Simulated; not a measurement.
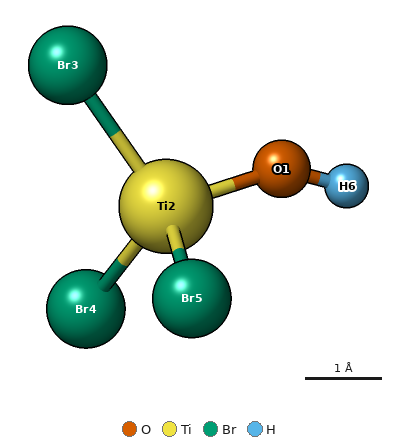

The starting structure (ball-and-stick view, seen at a tilt; atoms are numbered from 1 in the order of the input). Sticks mark near contacts.

**Molecular dynamics of TiHBr₃O (part 1 of 2)**

System: TiHBr₃O.
Method: RKS BLYP-d3bjatm/6-31G*.

The geometry comes from this level: PBE0-D4/def2-TZVP. Figures and captions count atoms from 1; the log counts them from 0 in places.

## Input file
```yaml
crystal:
  periodic: [false, false, false]
  atoms:
    - {symbol: O, position_ang: [-0.645070, 0.430747, 1.163552]}
    - {symbol: Ti, position_ang: [0.229785, -0.170180, -0.216211]}
    - {symbol: Br, position_ang: [1.987518, -1.529167, 0.499374]}
    - {symbol: Br, position_ang: [-1.226345, -1.387477, -1.572847]}
    - {symbol: Br, position_ang: [1.056757, 1.634761, -1.441283]}
    - {symbol: H, position_ang: [-1.360547, 0.957315, 1.521214]}
basis:
  gaussian: {orbitals: "6-31G*"}
hamiltonian: {xc: {name: BLYP}, dispersion: d3bjatm}
md: {timestep: 2 fs, n_steps: 50, ensemble: nve, temperature: 1000, initial_velocities: maxwell_boltzmann, seed: 132}
```

Hardware: 4 threads of Arm Neoverse V2, 23 GiB of memory available, shared host.

Command:
```bash
dft run in.yaml --threads 4 --pin off --events-out ev --progress --plain --max-ram 11315MiB
```

## The program's output
```
Functional definition: BLYP
  name "BLYP"
  cite "Becke, Phys. Rev. A 38, 3098 (1988) doi:10.1103/PhysRevA.38.3098"
  cite "Lee, Yang & Parr, Phys. Rev. B 37, 785 (1988) doi:10.1103/PhysRevB.37.785"
  parameter beta = 0.0042
  parameter a = 0.04918
  parameter b = 0.132
  parameter c = 0.2533
  parameter d = 0.349
  exchange = b88_x(beta = beta)
  correlation = lyp_c(a = a, b = b, c = c, d = d)
1647 factors; their error is unknown
mean field evaluation 1: about -235294.0854 eV, gradient 6.4e1 eV
mean field evaluation 2: about -235090.9306 eV, gradient 3.1e2 eV
mean field evaluation 4: about -235247.8116 eV, gradient 1.8e2 eV
mean field evaluation 8: about -235301.4067 eV, gradient 8.2e-2 eV
mean field -235301.35987798 eV, -8647.1654825255 hartree, gradient 1.1e-5 eV, S^2 0.000000; 0 other end points of the search recorded, 0 dependent functions left out
the calculation of the forces begins
reference -235301.36027367 eV, -8647.1654970670 hartree; 68, 68 occupied and 90, 90 virtual orbitals, 1647 factors
md step     0: t =     0.00 fs  T =  1000.0 K  F+E_penalty+E_count = -235301.93159640 eV  E_kin = 0.517040 eV  conserved = -235301.41455641 eV  (55 SCF iters)
these checks for a lower state are left out or cut short: starts, cluster_reference, orbital_swaps, neighbouring_geometries, increment
1647 factors; their error is unknown
mean field evaluation 16: about -235301.3275 eV, gradient 2.0e-1 eV
mean field -235301.32750768 eV, -8647.1642929390 hartree, gradient 1.9e-5 eV, S^2 0.000000; 0 other end points of the search recorded, 0 dependent functions left out
the calculation of the forces begins
reference -235301.32790357 eV, -8647.1643074878 hartree; 68, 68 occupied and 90, 90 virtual orbitals, 1647 factors
md step     1: t =     2.00 fs  T =   950.1 K  F+E_penalty+E_count = -235301.89868071 eV  E_kin = 0.491239 eV  conserved = -235301.40744133 eV  (33 SCF iters, 5 dispersion substeps)
[... from here on the SCF iterations and repeated set-up lines of each step are left out, up to the last step ...]
md step     2: t =     4.00 fs  T =   901.7 K  F+E_penalty+E_count = -235301.87317575 eV  E_kin = 0.466202 eV  conserved = -235301.40697395 eV  (33 SCF iters, 5 dispersion substeps)
md step     3: t =     6.00 fs  T =   877.3 K  F+E_penalty+E_count = -235301.86540423 eV  E_kin = 0.453621 eV  conserved = -235301.41178329 eV  (33 SCF iters, 5 dispersion substeps)
md step     4: t =     8.00 fs  T =   848.9 K  F+E_penalty+E_count = -235301.84537190 eV  E_kin = 0.438891 eV  conserved = -235301.40648076 eV  (33 SCF iters, 5 dispersion substeps)
md step     5: t =    10.00 fs  T =   853.0 K  F+E_penalty+E_count = -235301.84930407 eV  E_kin = 0.441017 eV  conserved = -235301.40828665 eV  (33 SCF iters, 5 dispersion substeps)
md step     6: t =    12.00 fs  T =   861.6 K  F+E_penalty+E_count = -235301.84924666 eV  E_kin = 0.445461 eV  conserved = -235301.40378576 eV  (34 SCF iters, 5 dispersion substeps)
md step     7: t =    14.00 fs  T =   927.0 K  F+E_penalty+E_count = -235301.89598551 eV  E_kin = 0.479298 eV  conserved = -235301.41668784 eV  (33 SCF iters, 5 dispersion substeps)
md step     8: t =    16.00 fs  T =   899.7 K  F+E_penalty+E_count = -235301.86472318 eV  E_kin = 0.465171 eV  conserved = -235301.39955204 eV  (34 SCF iters, 5 dispersion substeps)
md step     9: t =    18.00 fs  T =   887.7 K  F+E_penalty+E_count = -235301.87168509 eV  E_kin = 0.458963 eV  conserved = -235301.41272251 eV  (34 SCF iters, 5 dispersion substeps)
md step    10: t =    20.00 fs  T =   783.9 K  F+E_penalty+E_count = -235301.80603770 eV  E_kin = 0.405304 eV  conserved = -235301.40073369 eV  (33 SCF iters, 5 dispersion substeps)
md step    11: t =    22.00 fs  T =   746.5 K  F+E_penalty+E_count = -235301.79911521 eV  E_kin = 0.385970 eV  conserved = -235301.41314476 eV  (32 SCF iters, 5 dispersion substeps)
md step    12: t =    24.00 fs  T =   631.4 K  F+E_penalty+E_count = -235301.72237002 eV  E_kin = 0.326457 eV  conserved = -235301.39591290 eV  (34 SCF iters, 5 dispersion substeps)
md step    13: t =    26.00 fs  T =   606.0 K  F+E_penalty+E_count = -235301.72771373 eV  E_kin = 0.313309 eV  conserved = -235301.41440512 eV  (33 SCF iters, 5 dispersion substeps)
md step    14: t =    28.00 fs  T =   536.6 K  F+E_penalty+E_count = -235301.67920607 eV  E_kin = 0.277453 eV  conserved = -235301.40175309 eV  (32 SCF iters, 5 dispersion substeps)
md step    15: t =    30.00 fs  T =   547.6 K  F+E_penalty+E_count = -235301.69123152 eV  E_kin = 0.283131 eV  conserved = -235301.40810007 eV  (32 SCF iters, 5 dispersion substeps)
md step    16: t =    32.00 fs  T =   551.9 K  F+E_penalty+E_count = -235301.69120747 eV  E_kin = 0.285378 eV  conserved = -235301.40582946 eV  (34 SCF iters, 5 dispersion substeps)
md step    17: t =    34.00 fs  T =   591.4 K  F+E_penalty+E_count = -235301.71695199 eV  E_kin = 0.305764 eV  conserved = -235301.41118775 eV  (33 SCF iters, 5 dispersion substeps)
md step    18: t =    36.00 fs  T =   619.2 K  F+E_penalty+E_count = -235301.72727868 eV  E_kin = 0.320137 eV  conserved = -235301.40714133 eV  (33 SCF iters, 5 dispersion substeps)
md step    19: t =    38.00 fs  T =   651.5 K  F+E_penalty+E_count = -235301.74197932 eV  E_kin = 0.336841 eV  conserved = -235301.40513802 eV  (34 SCF iters, 5 dispersion substeps)
md step    20: t =    40.00 fs  T =   710.1 K  F+E_penalty+E_count = -235301.78230301 eV  E_kin = 0.367156 eV  conserved = -235301.41514653 eV  (35 SCF iters, 5 dispersion substeps)
md step    21: t =    42.00 fs  T =   702.7 K  F+E_penalty+E_count = -235301.76616173 eV  E_kin = 0.363349 eV  conserved = -235301.40281307 eV  (34 SCF iters, 5 dispersion substeps)
md step    22: t =    44.00 fs  T =   685.1 K  F+E_penalty+E_count = -235301.76519782 eV  E_kin = 0.354241 eV  conserved = -235301.41095681 eV  (34 SCF iters, 5 dispersion substeps)
md step    23: t =    46.00 fs  T =   589.1 K  F+E_penalty+E_count = -235301.70587835 eV  E_kin = 0.304589 eV  conserved = -235301.40128905 eV  (33 SCF iters, 5 dispersion substeps)
md step    24: t =    48.00 fs  T =   545.4 K  F+E_penalty+E_count = -235301.69778574 eV  E_kin = 0.282018 eV  conserved = -235301.41576803 eV  (35 SCF iters, 5 dispersion substeps)
md step    25: t =    50.00 fs  T =   433.1 K  F+E_penalty+E_count = -235301.61638515 eV  E_kin = 0.223907 eV  conserved = -235301.39247803 eV  (34 SCF iters, 5 dispersion substeps)
md step    26: t =    52.00 fs  T =   400.5 K  F+E_penalty+E_count = -235301.61522965 eV  E_kin = 0.207086 eV  conserved = -235301.40814377 eV  (33 SCF iters, 5 dispersion substeps)
md step    27: t =    54.00 fs  T =   352.8 K  F+E_penalty+E_count = -235301.57746543 eV  E_kin = 0.182396 eV  conserved = -235301.39506964 eV  (33 SCF iters, 5 dispersion substeps)
md step    28: t =    56.00 fs  T =   443.2 K  F+E_penalty+E_count = -235301.64298741 eV  E_kin = 0.229139 eV  conserved = -235301.41384858 eV  (34 SCF iters, 5 dispersion substeps)
md step    29: t =    58.00 fs  T =   469.9 K  F+E_penalty+E_count = -235301.63157392 eV  E_kin = 0.242932 eV  conserved = -235301.38864143 eV  (33 SCF iters, 5 dispersion substeps)
md step    30: t =    60.00 fs  T =   544.1 K  F+E_penalty+E_count = -235301.69080980 eV  E_kin = 0.281316 eV  conserved = -235301.40949355 eV  (34 SCF iters, 5 dispersion substeps)
md step    31: t =    62.00 fs  T =   508.1 K  F+E_penalty+E_count = -235301.65699705 eV  E_kin = 0.262728 eV  conserved = -235301.39426922 eV  (34 SCF iters, 5 dispersion substeps)
md step    32: t =    64.00 fs  T =   543.6 K  F+E_penalty+E_count = -235301.69362437 eV  E_kin = 0.281056 eV  conserved = -235301.41256824 eV  (29 SCF iters, 5 dispersion substeps)
md step    33: t =    66.00 fs  T =   468.0 K  F+E_penalty+E_count = -235301.62585978 eV  E_kin = 0.241986 eV  conserved = -235301.38387407 eV  (34 SCF iters, 5 dispersion substeps)
md step    34: t =    68.00 fs  T =   459.1 K  F+E_penalty+E_count = -235301.64479067 eV  E_kin = 0.237374 eV  conserved = -235301.40741709 eV  (34 SCF iters, 5 dispersion substeps)
md step    35: t =    70.00 fs  T =   370.0 K  F+E_penalty+E_count = -235301.58133726 eV  E_kin = 0.191301 eV  conserved = -235301.39003590 eV  (35 SCF iters, 5 dispersion substeps)
md step    36: t =    72.00 fs  T =   418.9 K  F+E_penalty+E_count = -235301.62455959 eV  E_kin = 0.216567 eV  conserved = -235301.40799240 eV  (34 SCF iters, 5 dispersion substeps)
md step    37: t =    74.00 fs  T =   401.8 K  F+E_penalty+E_count = -235301.58976014 eV  E_kin = 0.207763 eV  conserved = -235301.38199762 eV  (34 SCF iters, 5 dispersion substeps)
md step    38: t =    76.00 fs  T =   471.9 K  F+E_penalty+E_count = -235301.65316651 eV  E_kin = 0.243982 eV  conserved = -235301.40918465 eV  (35 SCF iters, 5 dispersion substeps)
md step    39: t =    78.00 fs  T =   456.0 K  F+E_penalty+E_count = -235301.62747069 eV  E_kin = 0.235764 eV  conserved = -235301.39170654 eV  (34 SCF iters, 5 dispersion substeps)
md step    40: t =    80.00 fs  T =   553.3 K  F+E_penalty+E_count = -235301.69260101 eV  E_kin = 0.286091 eV  conserved = -235301.40650968 eV  (35 SCF iters, 5 dispersion substeps)
md step    41: t =    82.00 fs  T =   556.7 K  F+E_penalty+E_count = -235301.67874426 eV  E_kin = 0.287818 eV  conserved = -235301.39092630 eV  (33 SCF iters, 5 dispersion substeps)
md step    42: t =    84.00 fs  T =   573.1 K  F+E_penalty+E_count = -235301.70813230 eV  E_kin = 0.296300 eV  conserved = -235301.41183200 eV  (34 SCF iters, 5 dispersion substeps)
md step    43: t =    86.00 fs  T =   489.0 K  F+E_penalty+E_count = -235301.65055096 eV  E_kin = 0.252840 eV  conserved = -235301.39771072 eV  (34 SCF iters, 5 dispersion substeps)
md step    44: t =    88.00 fs  T =   440.9 K  F+E_penalty+E_count = -235301.63089354 eV  E_kin = 0.227944 eV  conserved = -235301.40294976 eV  (34 SCF iters, 5 dispersion substeps)
md step    45: t =    90.00 fs  T =   356.1 K  F+E_penalty+E_count = -235301.58838737 eV  E_kin = 0.184140 eV  conserved = -235301.40424689 eV  (34 SCF iters, 5 dispersion substeps)
md step    46: t =    92.00 fs  T =   272.2 K  F+E_penalty+E_count = -235301.54155109 eV  E_kin = 0.140742 eV  conserved = -235301.40080866 eV  (32 SCF iters, 5 dispersion substeps)
md step    47: t =    94.00 fs  T =   239.2 K  F+E_penalty+E_count = -235301.52542437 eV  E_kin = 0.123676 eV  conserved = -235301.40174847 eV  (33 SCF iters, 5 dispersion substeps)
md step    48: t =    96.00 fs  T =   208.1 K  F+E_penalty+E_count = -235301.50220656 eV  E_kin = 0.107580 eV  conserved = -235301.39462616 eV  (33 SCF iters, 5 dispersion substeps)
md step    49: t =    98.00 fs  T =   286.4 K  F+E_penalty+E_count = -235301.55722154 eV  E_kin = 0.148077 eV  conserved = -235301.40914420 eV  (34 SCF iters, 5 dispersion substeps)
these checks for a lower state are left out or cut short: starts, cluster_reference, orbital_swaps, neighbouring_geometries, increment
1647 factors; their error is unknown
mean field -235300.98241109 eV, -8647.1516108734 hartree, gradient 1.3e-5 eV, S^2 0.000000; 0 other end points of the search recorded, 0 dependent functions left out
the calculation of the forces begins
reference -235300.98280865 eV, -8647.1516254834 hartree; 68, 68 occupied and 90, 90 virtual orbitals, 1647 factors
1647 factors; their error is unknown
mean field -235300.98241109 eV, -8647.1516108734 hartree, gradient 1.3e-5 eV, S^2 0.000000; 1 other end points of the search recorded, 0 dependent functions left out
the calculation of the forces begins
reference -235300.98280865 eV, -8647.1516254834 hartree; 68, 68 occupied and 90, 90 virtual orbitals, 1647 factors
md step    50: t =   100.00 fs  T =   314.9 K  F+E_penalty+E_count = -235301.55109919 eV  E_kin = 0.162835 eV  conserved = -235301.38826378 eV  (29 SCF iters, 5 dispersion substeps)
```

Time and hardware: the run behind this (6 atoms in its input) took 2.1 min (wall time) on 4 threads of Arm Neoverse V2. The machine was shared, and the program was a development build.
